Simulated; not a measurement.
**MgH2 (triplet): from Hartree-Fock to the top rungs at angle H2–Mg1–H3 = 101.9°, aug-cc-pVTZ**

Aim: climb from Hartree-Fock through coupled cluster and multireference methods for MgH2 (triplet) at one geometry and basis, and see what each rung misses.

Method: aug-cc-pVTZ, core rule «outside noble gas», up to 5 orbitals frozen; program: unnamed code, Gaussian basis.

Plan: UHF; CCSD(T) on ROHF; CCSD(T) on UHF; BCCD(T) on ROHF; CCSDT(Q) on ROHF; CCSDT(Q) on UHF; CASSCF and NEVPT2, 4 electrons in 6 orbitals; Full CI.

12 further runs of the same task are left out: 1 for a known fault of the program, 9 that didn't finish, 2 set aside as unsound or not needed. Runs told in other sessions of the task aren't counted.

**1. The system**

The geometry derives from a PBE0/def2-TZVP stationary point (not a proven minimum). One angle is set to the value named; bond lengths are kept.

3 atoms, charge 0, spin multiplicity 3.

Atoms are counted from 1 here; the program's logs count them from 0.

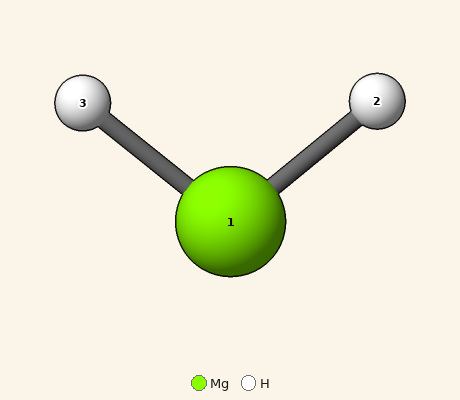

The structure; magnesium green, hydrogen white; atoms are numbered from 1 in the order of the file.

In the tables R marks a restricted open-shell determinant and U an unrestricted one; 'valence' is the active space of 4 electrons in 6 orbitals; energies count from the table's Hartree-Fock row.

**2. UHF**

Input file in.yaml:

```yaml
crystal:
  periodic: [false, false, false]
  atoms:
    - {symbol: Mg, position_ang: [0.000000, 0.000000, -0.096359]}
    - {symbol: H, position_ang: [0.000000, 1.550897, 1.161775]}
    - {symbol: H, position_ang: [0.000000, -1.550897, 1.161775]}
basis:
  gaussian: {orbitals: aug-cc-pVTZ}
magnetization: {spin_polarized: true, initial_magnetization: 2}
hamiltonian: {xc: hf}
output: {orbitals: {seedname: orbitals}}
```

Command:

```sh
> dft run in.yaml --threads 1 --pin off --events-out ev --progress --plain --max-ram 2393MiB
```

The log of the run:

```text
Functional definition: HF
  name "HF"
  cite "Fock, Z. Phys. 61, 126 (1930) doi:10.1007/BF01340294"
  parent pbe
  exchange = exact_x
  correlation = 0
571 factors; their error is unknown
mean field evaluation 1: about -5458.5710 eV, gradient 4.9e0 eV
mean field evaluation 2: about -5459.0591 eV, gradient 2.4e0 eV
mean field evaluation 4: about -5459.2528 eV, gradient 2.0e-1 eV
mean field evaluation 8: about -5459.5431 eV, gradient 4.1e-2 eV
mean field evaluation 16: about -5459.5431 eV, gradient 7.9e-6 eV
mean field evaluation 32: about -5459.0458 eV, gradient 2.2e0 eV
mean field -5459.54314135 eV, -200.6345098335 hartree, gradient 7.6e-6 eV, S^2 2.112751; 0 other end points of the search recorded, 0 dependent functions left out
reference -5459.54314135 eV, -200.6345098335 hartree; 8, 6 occupied and 88, 90 virtual orbitals, 571 factors
Total energy: -5459.54314135 eV, -200.6345098335 hartree
```

It took 1.8 s on 1 thread of INTEL XEON PLATINUM 8581C at 2.10GHz, shared host.

From the report: ⟨S²⟩ of the determinant 2.113 (pure triplet: 2.00).

**3. CCSD(T) on ROHF**

Edit in.yaml of step 2 so:

```diff
@@ -8,4 +8,3 @@
   gaussian: {orbitals: aug-cc-pVTZ}
-magnetization: {spin_polarized: true, initial_magnetization: 2}
-hamiltonian: {xc: hf}
-output: {orbitals: {seedname: orbitals}}
+magnetization: {spin_polarized: false, initial_magnetization: 2}
+correlation: {method: ccsd_t, electrons: outside_noble_gas}
```

The command is unchanged.

The log of the run:

```text
Functional definition: HF
  name "HF"
  cite "Fock, Z. Phys. 61, 126 (1930) doi:10.1007/BF01340294"
  parent pbe
  exchange = exact_x
  correlation = 0
525 factors; integrals over basis functions are off by at most 7.6e-4 eV
mean field evaluation 1: about -5458.6358 eV, gradient 4.7e0 eV
mean field evaluation 2: about -5458.6437 eV, gradient 4.7e0 eV
mean field evaluation 4: about -5459.0144 eV, gradient 4.4e-1 eV
mean field evaluation 8: about -5459.0242 eV, gradient 1.5e-2 eV
mean field evaluation 16: about -5459.0242 eV, gradient 5.1e-3 eV
mean field evaluation 32: about -5459.3436 eV, gradient 1.8e-1 eV
mean field evaluation 64: about -5459.0242 eV, gradient 1.8e-2 eV
mean field evaluation 96: about -5458.7322 eV, gradient 5.0e0 eV
mean field evaluation 128: about -5454.5324 eV, gradient 9.2e-2 eV
mean field evaluation 160: about -5454.5042 eV, gradient 9.3e-1 eV
mean field evaluation 192: about -5445.2729 eV, gradient 1.6e-1 eV
mean field evaluation 224: about -5457.2331 eV, gradient 1.5e0 eV
mean field evaluation 256: about -5445.7538 eV, gradient 4.9e0 eV
mean field evaluation 288: about -5457.2700 eV, gradient 4.3e-2 eV
mean field evaluation 320: about -5454.1978 eV, gradient 9.5e-3 eV
mean field -5459.34454910 eV, -200.6272117029 hartree, gradient 1.8e-6 eV, S^2 2.000000; 9 other end points of the search recorded, 0 dependent functions left out
mean field evaluation 352: about -5459.5421 eV, gradient 8.2e-2 eV
determinant -5459.34454910 eV, -200.6272117029 hartree, with singles and doubles -5460.87860494 eV, -200.6835872151 hartree
determinant -5459.02419076 eV, -200.6154387510 hartree, with singles and doubles -5461.06980369 eV, -200.6906136395 hartree
determinant -5457.27008003 eV, -200.5509763707 hartree, with singles and doubles -5459.40211120 eV, -200.6293270711 hartree
determinant -5457.24339001 eV, -200.5499955303 hartree, with singles and doubles -5458.92632903 eV, -200.6118423987 hartree
determinant -5456.81018745 eV, -200.5340756299 hartree, with singles and doubles -5459.03147187 eV, -200.6157063266 hartree
determinant -5452.21784908 eV, -200.3653103078 hartree, with singles and doubles -5453.26448087 eV, -200.4037733164 hartree
determinant -5459.34454910 eV, -200.6272117029 hartree, with singles and doubles -5460.91119865 eV, -200.6847850117 hartree
determinant -5459.02419076 eV, -200.6154387510 hartree, with singles and doubles -5460.98383854 eV, -200.6874544785 hartree
determinant -5459.34454910 eV, -200.6272117029 hartree, with singles and doubles -5460.92831877 eV, -200.6854141645 hartree
determinant -5459.02419076 eV, -200.6154387510 hartree, with singles and doubles -5460.98489456 eV, -200.6874932865 hartree
5 core orbitals not correlated: weight in the atoms' cores, before any rotation towards them, 1.000 or more for the frozen orbitals, at most 0.000 for the correlated occupied ones
reference -5459.02419076 eV, -200.6154387510 hartree; 3, 1 occupied and 88, 90 virtual orbitals, 525 factors
second order -1.26898422 eV of doubles, -0.24657281 eV of singles
cycle   1  -1.64346995 eV  change   -3.6e-1 eV  update   6.8e-2
cycle   2  -1.91809636 eV  change   -2.7e-1 eV  update   3.6e-2
cycle   3  -1.94124587 eV  change   -2.3e-2 eV  update   1.4e-2
cycle   4  -1.96207271 eV  change   -2.1e-2 eV  update   6.1e-3
cycle   5  -1.95964772 eV  change    2.4e-3 eV  update   2.5e-3
cycle   6  -1.95996393 eV  change   -3.2e-4 eV  update   1.1e-3
cycle   7  -1.96109325 eV  change   -1.1e-3 eV  update   3.7e-4
cycle   8  -1.96053104 eV  change    5.6e-4 eV  update   1.7e-4
cycle   9  -1.96073121 eV  change   -2.0e-4 eV  update   7.3e-5
cycle  10  -1.96069548 eV  change    3.6e-5 eV  update   2.8e-5
cycle  11  -1.96070631 eV  change   -1.1e-5 eV  update   1.2e-5
cycle  12  -1.96070381 eV  change    2.5e-6 eV  update   4.9e-6
cycle  13  -1.96070665 eV  change   -2.8e-6 eV  update   2.1e-6
cycle  14  -1.96070640 eV  change    2.5e-7 eV  update   8.2e-7
perturbative correction -0.05082616 eV, -0.0018678271 hartree
WARN: these amplitudes may be one of several solutions (largest doubles amplitude 0.10, level shift 3.60 eV)
Total energy: -5461.03572333 eV, -200.6893612092 hartree
```

Wall time 21 s (1 thread of INTEL XEON PLATINUM 8581C at 2.10GHz, shared host); peak memory 0.59 GiB.

From the report: correlation -2.0115 eV; T1 0.049; largest double amplitude 0.10. The report flags that the cluster equations may have other roots.

**4. CCSD(T) on UHF**

Edit in.yaml of step 3 so:

```diff
@@ -8,3 +8,3 @@
   gaussian: {orbitals: aug-cc-pVTZ}
-magnetization: {spin_polarized: false, initial_magnetization: 2}
+magnetization: {spin_polarized: true, initial_magnetization: 2}
 correlation: {method: ccsd_t, electrons: outside_noble_gas}
```

Launched as before.

The log of the run:

```text
Functional definition: HF
  name "HF"
  cite "Fock, Z. Phys. 61, 126 (1930) doi:10.1007/BF01340294"
  parent pbe
  exchange = exact_x
  correlation = 0
525 factors; integrals over basis functions are off by at most 7.6e-4 eV
mean field evaluation 1: about -5458.8510 eV, gradient 4.9e0 eV
mean field evaluation 2: about -5458.8587 eV, gradient 4.9e0 eV
mean field evaluation 4: about -5459.5263 eV, gradient 6.9e-1 eV
mean field evaluation 8: about -5459.5434 eV, gradient 1.1e-3 eV
mean field evaluation 16: about -5459.0031 eV, gradient 3.8e0 eV
mean field evaluation 32: about -5457.4669 eV, gradient 5.7e-1 eV
mean field evaluation 64: about -5457.2807 eV, gradient 4.9e-4 eV
mean field -5459.54339644 eV, -200.6345192076 hartree, gradient 3.6e-6 eV, S^2 2.112751; 4 other end points of the search recorded, 0 dependent functions left out
determinant -5459.54339644 eV, -200.6345192076 hartree, with singles and doubles -5460.99861385 eV, -200.6879974613 hartree
determinant -5457.47745232 eV, -200.5585971616 hartree, with singles and doubles -5459.49435679 eV, -200.6327170338 hartree
determinant -5457.28072559 eV, -200.5513675879 hartree, with singles and doubles -5459.05040171 eV, -200.6164019856 hartree
5 core orbitals not correlated: weight in the atoms' cores, before any rotation towards them, 1.000 or more for the frozen orbitals, at most 0.000 for the correlated occupied ones
reference -5459.54339644 eV, -200.6345192076 hartree; 3, 1 occupied and 88, 90 virtual orbitals, 525 factors
second order -0.93780216 eV of doubles, -0.00000000 eV of singles
cycle   1  -1.16328182 eV  change   -2.3e-1 eV  update   6.8e-2
cycle   2  -1.40484964 eV  change   -2.4e-1 eV  update   4.2e-2
cycle   3  -1.43794756 eV  change   -3.3e-2 eV  update   1.5e-2
cycle   4  -1.45120793 eV  change   -1.3e-2 eV  update   5.7e-3
cycle   5  -1.45521755 eV  change   -4.0e-3 eV  update   2.8e-3
cycle   6  -1.45475979 eV  change    4.6e-4 eV  update   9.2e-4
cycle   7  -1.45558725 eV  change   -8.3e-4 eV  update   3.2e-4
cycle   8  -1.45554814 eV  change    3.9e-5 eV  update   1.3e-4
cycle   9  -1.45545831 eV  change    9.0e-5 eV  update   5.3e-5
cycle  10  -1.45550323 eV  change   -4.5e-5 eV  update   1.9e-5
cycle  11  -1.45550333 eV  change   -1.0e-7 eV  update   6.1e-6
cycle  12  -1.45550086 eV  change    2.5e-6 eV  update   2.7e-6
perturbative correction -0.03800347 eV, -0.0013966018 hartree
WARN: these amplitudes may be one of several solutions (largest doubles amplitude 0.10, level shift 0.03 eV)
Total energy: -5461.03690077 eV, -200.6894044796 hartree
```

Wall time 7.5 s (1 thread of INTEL XEON PLATINUM 8581C at 2.10GHz, shared host); peak memory 0.49 GiB.

From the report: ⟨S²⟩ of the determinant 2.113 (pure triplet: 2.00); correlation -1.4935 eV; T1 0.044; largest double amplitude 0.10. The report flags that the cluster equations may have other roots.

**5. BCCD(T) on ROHF**

Edit in.yaml of step 4 so:

```diff
@@ -8,3 +8,3 @@
   gaussian: {orbitals: aug-cc-pVTZ}
-magnetization: {spin_polarized: true, initial_magnetization: 2}
-correlation: {method: ccsd_t, electrons: outside_noble_gas}
+magnetization: {spin_polarized: false, initial_magnetization: 2}
+correlation: {method: bccd_t, electrons: outside_noble_gas}
```

The command is unchanged.

The log of the run:

```text
Functional definition: HF
  name "HF"
  cite "Fock, Z. Phys. 61, 126 (1930) doi:10.1007/BF01340294"
  parent pbe
  exchange = exact_x
  correlation = 0
525 factors; integrals over basis functions are off by at most 7.6e-4 eV
mean field evaluation 1: about -5458.6358 eV, gradient 4.7e0 eV
mean field evaluation 2: about -5458.6437 eV, gradient 4.7e0 eV
mean field evaluation 4: about -5459.0144 eV, gradient 4.4e-1 eV
mean field evaluation 8: about -5459.0242 eV, gradient 1.5e-2 eV
mean field evaluation 16: about -5459.0242 eV, gradient 5.1e-3 eV
mean field evaluation 32: about -5459.3436 eV, gradient 1.8e-1 eV
mean field evaluation 64: about -5459.0242 eV, gradient 1.8e-2 eV
mean field evaluation 96: about -5458.7322 eV, gradient 5.0e0 eV
mean field evaluation 128: about -5454.5324 eV, gradient 9.2e-2 eV
mean field evaluation 160: about -5454.5042 eV, gradient 9.3e-1 eV
mean field evaluation 192: about -5445.2729 eV, gradient 1.6e-1 eV
mean field evaluation 224: about -5457.2331 eV, gradient 1.5e0 eV
mean field evaluation 256: about -5445.7538 eV, gradient 4.9e0 eV
mean field evaluation 288: about -5457.2700 eV, gradient 4.3e-2 eV
mean field evaluation 320: about -5454.1978 eV, gradient 9.5e-3 eV
mean field -5459.34454910 eV, -200.6272117029 hartree, gradient 1.8e-6 eV, S^2 2.000000; 9 other end points of the search recorded, 0 dependent functions left out
mean field evaluation 352: about -5459.5421 eV, gradient 8.2e-2 eV
determinant -5459.34454910 eV, -200.6272117029 hartree, with singles and doubles -5460.87860494 eV, -200.6835872151 hartree
determinant -5459.02419076 eV, -200.6154387510 hartree, with singles and doubles -5461.06980369 eV, -200.6906136395 hartree
determinant -5457.27008003 eV, -200.5509763707 hartree, with singles and doubles -5459.40211120 eV, -200.6293270711 hartree
determinant -5457.24339001 eV, -200.5499955303 hartree, with singles and doubles -5458.92632903 eV, -200.6118423987 hartree
determinant -5456.81018745 eV, -200.5340756299 hartree, with singles and doubles -5459.03147187 eV, -200.6157063266 hartree
determinant -5452.21784908 eV, -200.3653103078 hartree, with singles and doubles -5453.26448087 eV, -200.4037733164 hartree
determinant -5459.34454910 eV, -200.6272117029 hartree, with singles and doubles -5460.91119865 eV, -200.6847850117 hartree
determinant -5459.02419076 eV, -200.6154387510 hartree, with singles and doubles -5460.98383854 eV, -200.6874544785 hartree
determinant -5459.34454910 eV, -200.6272117029 hartree, with singles and doubles -5460.92831877 eV, -200.6854141645 hartree
determinant -5459.02419076 eV, -200.6154387510 hartree, with singles and doubles -5460.98489456 eV, -200.6874932865 hartree
5 core orbitals not correlated: weight in the atoms' cores, before any rotation towards them, 1.000 or more for the frozen orbitals, at most 0.000 for the correlated occupied ones
reference -5459.02419076 eV, -200.6154387510 hartree; 3, 1 occupied and 88, 90 virtual orbitals, 525 factors
second order -1.26898422 eV of doubles, -0.24657281 eV of singles
cycle   1  -1.97216784 eV  change   -1.1e-2 eV  update   4.0e-3
cycle   2  -1.96877193 eV  change    3.4e-3 eV  update   2.3e-3
cycle   3  -1.96654457 eV  change    2.2e-3 eV  update   1.1e-3
cycle   4  -1.96550926 eV  change    1.0e-3 eV  update   5.2e-4
cycle   5  -1.96517703 eV  change    3.3e-4 eV  update   2.1e-4
cycle   6  -1.96512866 eV  change    4.8e-5 eV  update   9.9e-5
cycle   7  -1.96515663 eV  change   -2.8e-5 eV  update   4.3e-5
cycle   8  -1.96517040 eV  change   -1.4e-5 eV  update   1.6e-5
cycle   9  -1.96517462 eV  change   -4.2e-6 eV  update   6.3e-6
cycle  10  -1.96517612 eV  change   -1.5e-6 eV  update   2.5e-6
cycle  11  -1.96517624 eV  change   -1.2e-7 eV  update   1.1e-6
perturbative correction -0.04530629 eV, -0.0016649754 hartree
WARN: these amplitudes may be one of several solutions (largest doubles amplitude 0.09, level shift 3.60 eV)
Total energy: -5461.03467329 eV, -200.6893226211 hartree
```

Wall time 21 s (1 thread of INTEL XEON PLATINUM 8581C at 2.10GHz, shared host); peak memory 0.72 GiB.

From the report: correlation -2.0105 eV; largest double amplitude 0.09. The report flags that the cluster equations may have other roots.

**6. CCSDT(Q) on ROHF**

Edit in.yaml of step 5 so:

```diff
@@ -9,2 +9,2 @@
 magnetization: {spin_polarized: false, initial_magnetization: 2}
-correlation: {method: bccd_t, electrons: outside_noble_gas}
+correlation: {method: ccsdt_q, electrons: outside_noble_gas}
```

Launched as before.

The log of the run:

```text
Functional definition: HF
  name "HF"
  cite "Fock, Z. Phys. 61, 126 (1930) doi:10.1007/BF01340294"
  parent pbe
  exchange = exact_x
  correlation = 0
1082 factors; integrals over basis functions are off by at most 1.3e-7 eV
mean field evaluation 1: about -5458.6358 eV, gradient 4.7e0 eV
mean field evaluation 2: about -5458.6437 eV, gradient 4.7e0 eV
mean field evaluation 4: about -5459.0144 eV, gradient 4.4e-1 eV
mean field evaluation 8: about -5459.0242 eV, gradient 1.5e-2 eV
mean field evaluation 16: about -5459.0242 eV, gradient 1.2e-3 eV
mean field evaluation 32: about -5459.3435 eV, gradient 1.8e-1 eV
mean field evaluation 64: about -5459.0242 eV, gradient 1.8e-2 eV
mean field evaluation 96: about -5459.3446 eV, gradient 1.5e-6 eV
mean field evaluation 128: about -5454.5326 eV, gradient 3.0e-2 eV
mean field evaluation 160: about -5454.5334 eV, gradient 3.0e-1 eV
mean field evaluation 192: about -5445.2839 eV, gradient 5.4e-1 eV
mean field evaluation 224: about -5457.2701 eV, gradient 1.1e-2 eV
mean field evaluation 256: about -5445.2912 eV, gradient 3.1e-1 eV
mean field evaluation 288: about -5456.8102 eV, gradient 8.1e-4 eV
mean field -5459.34455474 eV, -200.6272119102 hartree, gradient 1.5e-6 eV, S^2 2.000000; 9 other end points of the search recorded, 0 dependent functions left out
mean field evaluation 320: about -5459.3482 eV, gradient 2.4e0 eV
determinant -5459.34455474 eV, -200.6272119102 hartree, with singles and doubles -5460.87861414 eV, -200.6835875533 hartree
determinant -5459.02419543 eV, -200.6154389225 hartree, with singles and doubles -5461.06981501 eV, -200.6906140554 hartree
determinant -5457.27008623 eV, -200.5509765986 hartree, with singles and doubles -5459.40212435 eV, -200.6293275541 hartree
determinant -5457.24339723 eV, -200.5499957959 hartree, with singles and doubles -5458.92636239 eV, -200.6118436247 hartree
determinant -5456.81019443 eV, -200.5340758865 hartree, with singles and doubles -5459.03147719 eV, -200.6157065221 hartree
determinant -5452.21785843 eV, -200.3653106513 hartree, with singles and doubles -5453.26452134 eV, -200.4037748038 hartree
determinant -5459.34455474 eV, -200.6272119102 hartree, with singles and doubles -5460.91120733 eV, -200.6847853309 hartree
determinant -5459.02419543 eV, -200.6154389225 hartree, with singles and doubles -5460.98384367 eV, -200.6874546669 hartree
determinant -5459.34455474 eV, -200.6272119102 hartree, with singles and doubles -5460.92832296 eV, -200.6854143187 hartree
determinant -5459.02419543 eV, -200.6154389225 hartree, with singles and doubles -5460.98489864 eV, -200.6874934363 hartree
mean field evaluation 352: about -5459.0242 eV, gradient 2.3e-6 eV
5 core orbitals not correlated: weight in the atoms' cores, before any rotation towards them, 1.000 or more for the frozen orbitals, at most 0.000 for the correlated occupied ones
reference -5459.02419543 eV, -200.6154389225 hartree; 3, 1 occupied and 88, 90 virtual orbitals, 1082 factors
second order -1.26899163 eV of doubles, -0.24657275 eV of singles
cycle   1  -1.64346637 eV  change   -3.6e-1 eV  update   7.0e-2
cycle   2  -1.95976622 eV  change   -3.2e-1 eV  update   3.9e-2
cycle   3  -1.99516794 eV  change   -3.5e-2 eV  update   1.6e-2
cycle   4  -2.02836803 eV  change   -3.3e-2 eV  update   8.0e-3
cycle   5  -2.02835532 eV  change    1.3e-5 eV  update   3.8e-3
cycle   6  -2.02750422 eV  change    8.5e-4 eV  update   1.6e-3
cycle   7  -2.02973957 eV  change   -2.2e-3 eV  update   6.7e-4
cycle   8  -2.02907653 eV  change    6.6e-4 eV  update   3.3e-4
cycle   9  -2.02899879 eV  change    7.8e-5 eV  update   1.3e-4
cycle  10  -2.02913172 eV  change   -1.3e-4 eV  update   5.6e-5
cycle  11  -2.02910216 eV  change    3.0e-5 eV  update   2.5e-5
cycle  12  -2.02908601 eV  change    1.6e-5 eV  update   1.3e-5
cycle  13  -2.02908923 eV  change   -3.2e-6 eV  update   4.8e-6
cycle  14  -2.02909073 eV  change   -1.5e-6 eV  update   1.9e-6
cycle  15  -2.02908908 eV  change    1.6e-6 eV  update   8.7e-7
cycle  16  -2.02908880 eV  change    2.8e-7 eV  update   3.9e-7
cycle  17  -2.02908912 eV  change   -3.2e-7 eV  update   1.8e-7
cycle  18  -2.02908917 eV  change   -5.2e-8 eV  update   8.7e-8
perturbative correction -0.00056140 eV, -0.0000206310 hartree
WARN: these amplitudes may be one of several solutions (largest doubles amplitude 0.12, level shift 3.60 eV)
Total energy: -5461.05384600 eV, -200.6900272051 hartree
```

Run time: 97 s. Hardware: 1 thread of INTEL XEON PLATINUM 8581C at 2.10GHz, shared host; peak memory 1.4 GiB.

From the report: correlation -2.0297 eV; T1 0.049; largest double amplitude 0.12. The report flags that the cluster equations may have other roots.

(Continued in part 2 of 2.)

Hardware used for the timed runs behind this: one thread of Intel Xeon Platinum 8581C. The machines were shared with other jobs. The program was a development build.
